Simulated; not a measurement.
# Bands of InSe along high-symmetry lines

A single layer of InSe with a hexagonal cell, 5.3 Å from its lowest to its highest nuclei; a = 3.996 Å in the plane. The plot shows bands calculated with the PBEsol functional (a plane-wave cutoff of 420 eV and 8 × 8 × 1 k-points). Zero is the top of the valence band.

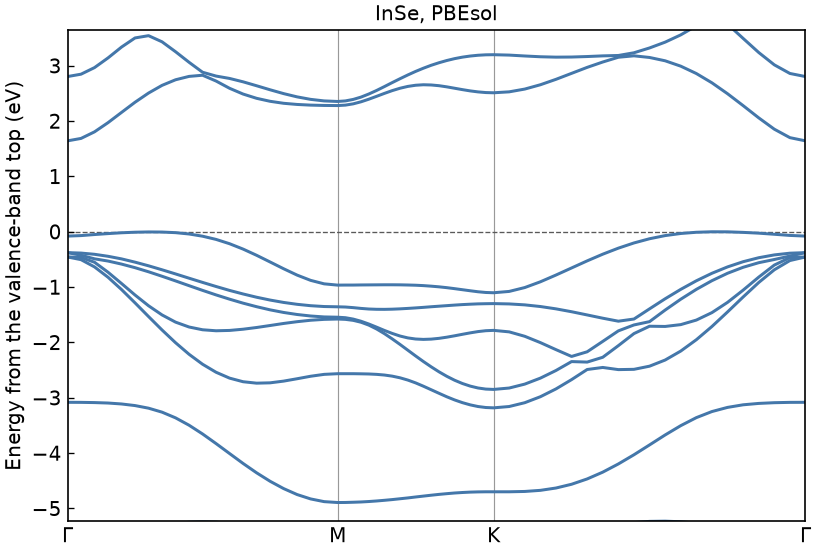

Along this path the valence-band top lies between Γ and K (about 30 % of the way from Γ) and the conduction-band bottom at Γ. The gap between them is 1.64 eV and indirect; the smallest vertical gap is 1.72 eV, at Γ. Another maximum, between Γ and M (about 30 % of the way from Γ), lies only 3 meV lower. The uppermost set of filled bands, six in number, spans 4.9 eV on these lines. Gaps from PBEsol tend to fall short of measured ones, often by a third or more. Spin–orbit coupling is left out.

| point | highest filled (eV) | lowest empty (eV) | difference (eV) |
| --- | --- | --- | --- |
| Γ | −0.08 | 1.64 | 1.72 |
| M | −0.96 | 2.28 | 3.25 |
| K | −1.10 | 2.51 | 3.61 |

Cost of the run (SCF, optical response and bands, PBEsol, InSe, 4 atoms, k-mesh 8×8×1, cutoff 420 eV, dense mesh 18×18×1): 2.1 min of wall time on 4 threads of Intel Xeon at 2.70GHz, shared host.
